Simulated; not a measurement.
# Run report: Fe, single-point calculation

System: Fe (I4/mmm, 1 atom in the cell).
Method: DFT PBEsol, scalar-relativistic, plane waves, PAW, spin-polarised.

The structure derives from an entry of the Crystallography Open Database. It belongs to a series of runs on one base structure; here: strain +0.040 along x and y, -0.040 along z, atoms carried along. Figures and captions count atoms from 1; the log counts them from 0 in places.

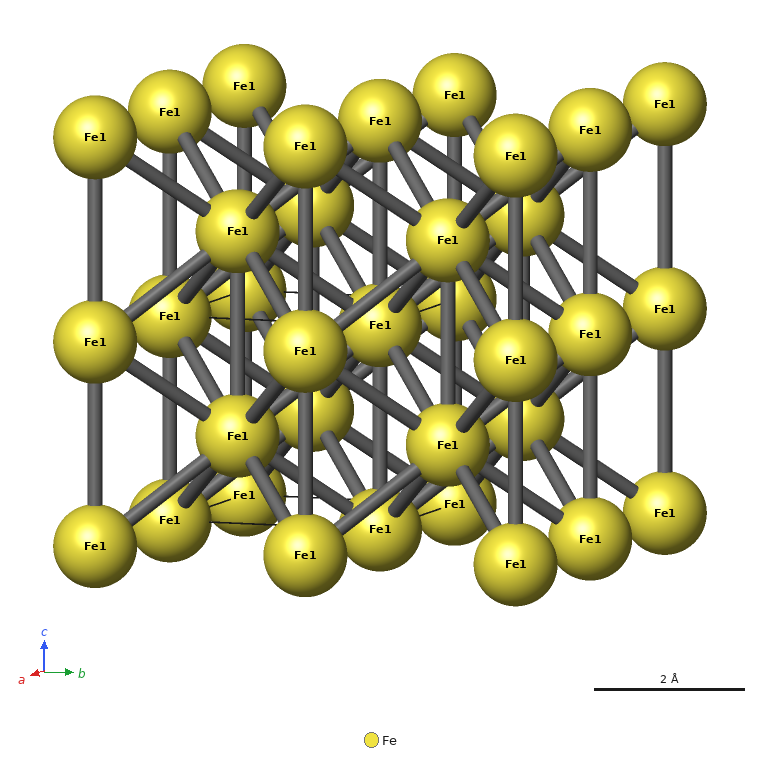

Figure 1. The structure (ball-and-stick view of the cell 2 times as large as that of the calculation, set on its symmetry axes, repeated 2 × 2 × 2, seen slightly off an axis; atoms are numbered from 1 in the order of the input). An atom can appear more than once, as a periodic image.

The input
```yaml
crystal:
  lattice:
    - [-1.49656, 1.49656, 1.38144]
    - [1.49656, -1.49656, 1.38144]
    - [1.49656, 1.49656, -1.38144]
  atoms:
    - { symbol: Fe, position: [0.0, 0.0, 0.0], spin: 2.64 }
basis:
  ecutwfc: 420
kpoints:
  mp_grid: { grid: [24, 24, 24] }
hamiltonian:
  xc: pbesol
scf:
  occupations: { method: gaussian, width: 0.15 }
output:
  forces: true
  stress: true
  eigenvalues: true
  populations: true
  write_density: true
  write_potential: true
  elf: true
  volumetric_format: npy
magnetization:
  spin_polarized: true
```

Machine: 1 thread of Arm Neoverse V2, 24 GiB of memory available, shared host.

Launched with:
```bash
dft run input.yaml --threads 1 --pin off --max-ram 2560MiB --backend cpu --events-out ev --progress --plain --runs-dir out
```

The program's output
```
Engine: dft, aarch64-unknown-linux-gnu
Pseudopotentials: kind: paw
Pseudopotential: Fe, paw, valence charge 16, recommended cutoff 420 eV (normal), Fe.paw
Functional definition: PBEsol
  exchange = pbesol_x
  correlation = pbesol_c
Crystal: 1 atoms, lattice volume = 12.376 Å³
Basis set: ecut = 420 eV, 241 PW (Γ), exchange–correlation on 36×36×36 points (8 copies of the dense FFT grid, shifted against one another)
Bands: 14, of which v1, the nominal top of the filled ones, is band 8 counted from 1 (7 counted from 0)
Symmetry: 16 space group operations
Space group: I4/mmm (ITA 139), of the structure as read, at distance tolerance 2.3e-5 Å
Magnetic group: BNS 139.531 (UNI 1191), of the structure as read, at distance tolerance 2.3e-5 Å
k-points: 1063 of 13824
Non-local potential: Fe, projectors of the file, l = 0: 3, l = 1: 2, l = 2: 3, l = 3: 1
PAW form: soft (Blöchl's): semilocal exchange-correlation on the pseudo side does not see the compensation charge
PAW frozen core: Fe, regenerated for the run's functional, and the local potential with it (the file was generated under x = pbe(κ = 0.804, μ = 0.2195149727645171), c = pbe(β = 0.06672455060314922))
PAW one-centre angular grid: Fe, 590 points (default); XC on 64 Gauss nodes
Initial density: superposition of atomic densities (chi_scale 0.1, normalization cell)
Starting moments: Σ|m| = 2.64 μB on 1 of 1 site
Initial wavefunctions: pseudopotential atomic-orbital guess
Functional: x = pbesol(κ = 0.804, μ = 0.12345679012345678), c = pbesol(β = 0.046)
SCF iter   1: F=—  HF=-4448.900490 eV  |F-HF|=—  |Δ(HF+E_count)|=         —  Δρ=8.66e-2 (↑8.66e-2 ↓6.43e-2)  dr2=1.64e0  dr2_m=1.00e-1  M=2.189 μB ∫|m|=2.226 μB  β_m=0.30  ethr=3.10e-3  ⟨swp⟩=4.4  Hψ=138144  notcnv=0
Mixer restart at iter 1: flushing history
preconditioner: auto → none  [metal: Δε(μ)=0.001 eV  Ē_g=13.605 eV  σ=0.150 eV  W_gap=0.00  n_scr=0 (ndim 8)  ℏωp=29.9 eV  f_vac=0.000  D(μ)=1.08/eV (n_scr^D=12)]
SCF iter   2: F=—  HF=-4448.219561 eV  |F-HF|=—  |Δ(HF+E_count)|=   6.81e-1  Δρ=5.89e-2 (↑5.89e-2 ↓2.95e-2)  dr2=7.57e-2  dr2_m=2.11e-1  M=2.546 μB ∫|m|=2.614 μB  β_m=0.27  ethr=3.10e-3  ⟨swp⟩=3.1  Hψ=74063  notcnv=0  defer=2461
SCF iter   3: F=—  HF=-4448.372682 eV  |F-HF|=—  |Δ(HF+E_count)|=   1.53e-1  Δρ=2.88e-2 (↑2.88e-2 ↓2.52e-2)  dr2=4.55e-3  dr2_m=7.96e-2  M=2.476 μB ∫|m|=2.550 μB  β_m=0.64  ethr=4.73e-4  ⟨swp⟩=2.6  Hψ=56630  notcnv=0  defer=2481
SCF iter   4: F=—  HF=-4448.701900 eV  |F-HF|=—  |Δ(HF+E_count)|=   3.29e-1  Δρ=1.51e-2 (↑1.51e-2 ↓2.12e-3)  dr2=2.25e-2  dr2_m=6.40e-3  M=2.464 μB ∫|m|=2.572 μB  β_m=0.82  ethr=2.84e-5  ⟨swp⟩=2.0  Hψ=57817  notcnv=0  defer=2473
SCF iter   5: F=—  HF=-4448.721409 eV  |F-HF|=—  |Δ(HF+E_count)|=   1.95e-2  Δρ=1.26e-3 (↑9.67e-4 ↓1.26e-3)  dr2=3.17e-4  dr2_m=2.27e-5  M=2.425 μB ∫|m|=2.541 μB  β_m=0.75  ethr=2.84e-5  ⟨swp⟩=2.3  Hψ=60102  notcnv=0  defer=2467
SCF iter   6: F=—  HF=-4448.721328 eV  |F-HF|=—  |Δ(HF+E_count)|=   8.05e-5  Δρ=4.01e-4 (↑3.31e-4 ↓4.01e-4)  dr2=1.13e-5  dr2_m=1.18e-5  M=2.421 μB ∫|m|=2.536 μB  β_m=0.88  ethr=1.98e-6  ⟨swp⟩=1.2  Hψ=39256  notcnv=0  defer=2462
SCF iter   7: F=—  HF=-4448.721408 eV  |F-HF|=—  |Δ(HF+E_count)|=   7.93e-5  Δρ=1.64e-4 (↑1.64e-4 ↓4.74e-5)  dr2=2.00e-6  dr2_m=9.42e-7  M=2.418 μB ∫|m|=2.535 μB  β_m=0.90  ethr=7.06e-8  ⟨swp⟩=2.2  Hψ=44950  notcnv=0  defer=2467
SCF iter   8: F=—  HF=-4448.721407 eV  |F-HF|=—  |Δ(HF+E_count)|=   7.30e-7  Δρ=2.60e-5 (↑2.60e-5 ↓7.16e-6)  dr2=4.30e-8  dr2_m=2.63e-8  M=2.418 μB ∫|m|=2.535 μB  β_m=0.95  ethr=1.25e-8  ⟨swp⟩=1.4  Hψ=33902  notcnv=0  defer=2466
SCF iter   9: F=-4448.721407 eV  HF=-4448.721407 eV  |F-HF|=1.09e-11  |Δ(HF+E_count)|=   2.90e-9  Δρ=1.16e-6 (↑1.16e-6 ↓6.80e-7)  dr2=2.32e-11  dr2_m=7.77e-11  M=2.418 μB ∫|m|=2.535 μB  ethr=2.69e-10  ⟨swp⟩=7.8  Hψ=163427  notcnv=0
SCF 1 converged in 9 iterations: F = -4448.721407 eV  dr2 = 2.32e-11
  greatest PAW one-centre occupation: 1.002 electrons in one spin orbital (limit 2), on the Fe atom at site 0 (counted from 0), in its partial waves of l = 1
```

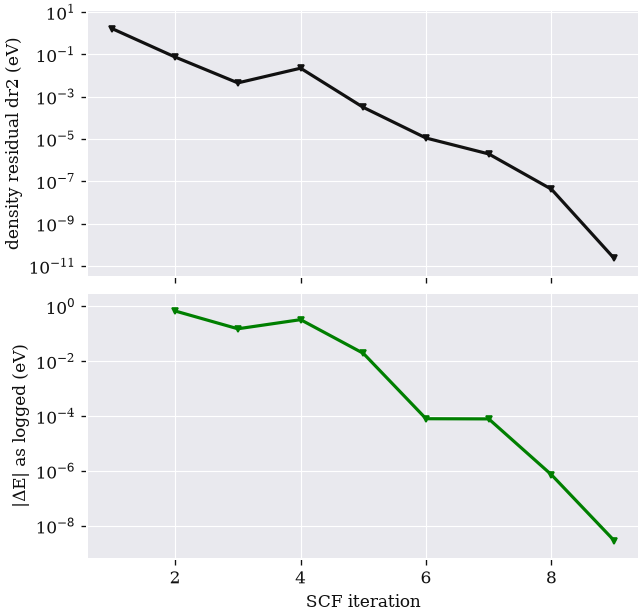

Figure 2. Convergence of the self-consistent field: density residual dr2 and size of the energy change against the SCF iteration. The residual comes down, with one marked jump up, by a factor of about 5, at step 4.

```
SCF converged after 9 iterations
Magnetization: 2.4180 μB (9.2090 up, 6.7910 down)
Absolute magnetization: 2.5349 μB (∫|ρ↑−ρ↓|, with the PAW one-centre terms)
Spin contamination: 0.0425 ħ² per cell (⟨S²⟩ above its minimum at these occupations)
Per-site moments (μB) at R_I (Å): [(2.465148063634185, 1.0425532655255556)]
Free energy (F): -4448.721407 eV
Harris-Foulkes:  -4448.721407 eV  (|F-HF|=1.09e-11)
Internal energy: -4448.708967 eV  (E = F + TS)
E sigma→0 (E₀):  -4448.715187 eV
Entropy (-TS):   -0.012439 eV (-12.439 meV/atom)
Fermi energy:    16.513120 eV
--- Per-component energies (eV) ---
  E_band       = -239.730694
  E_kinetic    = 348.025184
  E_local      = -2170.067132  (includes V_loc(G=0)·N_el)
  E_nonlocal   = 221.325322
  E_hartree    = 904.732645
  E_xc         = -116.068536
  E_vxc        = -150.028916  (∫ρ·V_xc dr)
  E_paw        = -1335.602387  (= ΣΔE_a)
  E_vpaw       = -298.451318  (= ΣTr[D̂ρ^β])
  E_aug_tail   = 0.000779  (compensation charges beyond the density's cutoff)
  E_ewald      = -2301.234044
  E_core_change = 0.179202  (= ΣΔE_core)
  E_smearing   = -0.012439  (= −TS)
  E_closure    = 0.000000  (closes the sum)
  Σ components = -4448.721407   (vs F -4448.721407, Δ=0.00e0)
--- Forces (eV/Å), atoms counted from 1 ---
  atom   1  Fe     0.00000000     0.00000000    -0.00000000
  max |Σ_I F_I| component: 1.85e-32 eV/Å
--- Stress (GPa, compression-positive) ---
      -21.048597       0.000000       0.000000
        0.000000     -21.048597       0.000000
        0.000000       0.000000     -14.467775
  P = ⅓ Tr σ = -18.8550 GPa (-188.550 kbar)
--- Band table (eV; the first three rows and the last of 2126) ---
  k-point 0 ↑: bands = ["-71.2378", "-37.2228", "-37.2225", "-37.2225", "8.3864", "14.0604", "14.4448", "14.4448", "15.2004", "15.6038", "39.3373", "39.3373", "41.3103", "44.3321"]
  k-point 1 ↑: bands = ["-71.2369", "-37.2278", "-37.2244", "-37.2223", "8.4507", "14.0635", "14.4310", "14.4768", "15.1826", "15.6002", "38.7905", "39.3398", "41.2557", "44.4575"]
  k-point 2 ↑: bands = ["-71.2342", "-37.2436", "-37.2289", "-37.2217", "8.6416", "14.0702", "14.3908", "14.5716", "15.1348", "15.5896", "37.4672", "39.3056", "41.1088", "43.7396"]
  k-point 1062 ↓: bands = ["-68.2707", "-34.6732", "-34.6732", "-34.6200", "13.9235", "14.0588", "18.9332", "18.9332", "18.9889", "25.0708", "25.0708", "28.0866", "31.6399", "32.7313"]
--- Löwdin populations: 1 site ---
  site symbol       q [e]    m [muB]
     0     Fe     15.7711     2.4919
  spilling = 0.014306 (of n_electrons = 16.000000)
```

File populations.tsv
```
# site	symbol	l	j	q_up	q_dn
# orbitals = lowdin
# n_electrons = 16.000000
# spilling = 0.014306
0	Fe	0_3S	-	0.994100	0.994397
0	Fe	0_4S	-	0.442060	0.493391
0	Fe	1_3P	-	2.998600	2.998222
0	Fe	2_3D	-	4.696758	2.153582
```

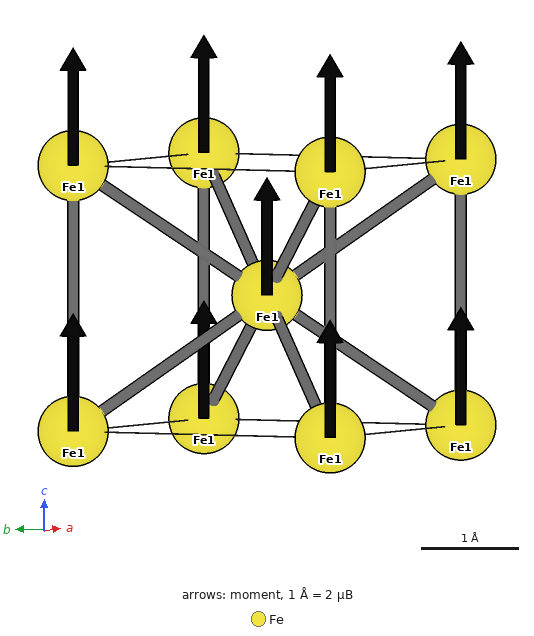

Figure 3. Magnetic moments of the sites as black arrows (ball-and-stick view of the cell 2 times as large as that of the calculation, set on its symmetry axes, seen at an oblique angle; atoms are numbered from 1 in the order of the input); small moments hardly show. The run is collinear, so the axis drawn is arbitrary. Site moments: Fe1 (2.47 μB). They are counted near the atoms and needn't add up to the moment of the cell.

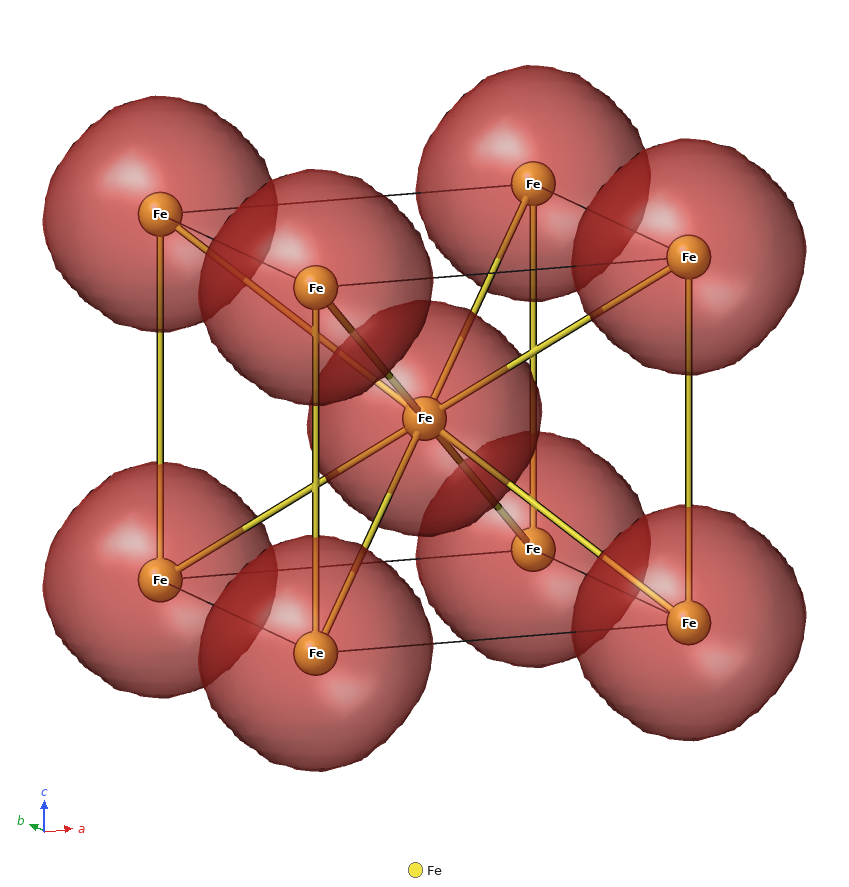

Figure 4. Isosurface of the magnetisation density (up minus down) at +0.15 e/Å³ (red), seen slightly off an axis. Sticks mark near contacts. The outline is the cell set on symmetry axes. The cell of the calculation (1 atoms) carries 2.4 μB net. In a PAW calculation such maps are meaningful between the atoms, not at the nuclei.

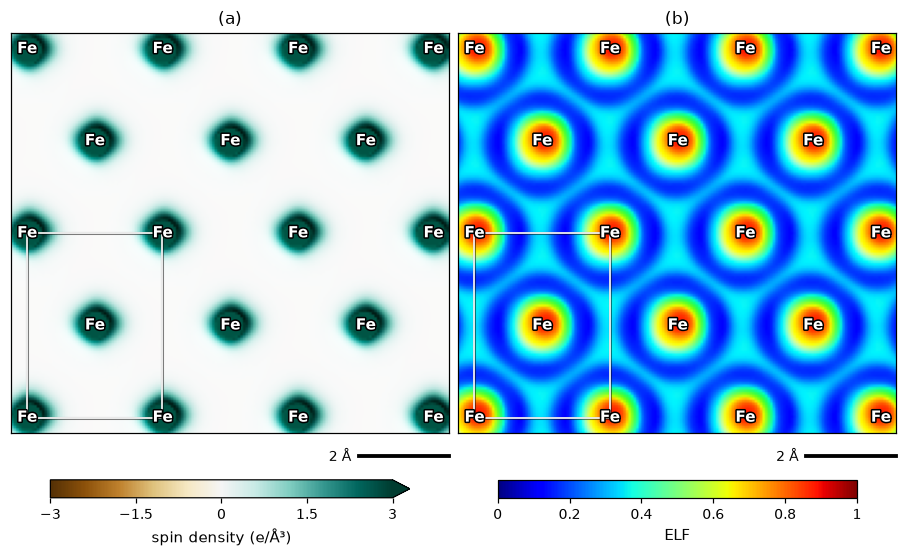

Figure 5. (a) spin density; (b) ELF on the (011) plane of the conventional cell. Atoms in the plane: Fe. Fe–Fe (2.53 Å): the ELF is about 0.25 at the midpoint (no shared electron pair). The strong features right at Fe lie inside the PAW spheres (semicore, d or f shells) and say nothing about bonding. The cell of the calculation (1 atoms) carries 2.4 μB net.

Summary

- outcome: converged
- space group (tolerance 0.01 Å): I4/mmm (139)
- electrons treated: 16
- free energy: −4448.7214 eV
- Fermi energy: 16.513 eV
- gap on the k-point mesh: none (metallic)
- net moment of the cell: 2.42 μB
- integrated absolute moment: 2.53 μB
- pressure: −18.85 GPa
- largest force (length of the vector): under 0.001 eV/Å
- wall time: 31 s
- peak memory: 0.58 GiB

Remarks

The cell is under a tension of 18.9 GPa at this level, so it is not at its equilibrium volume.
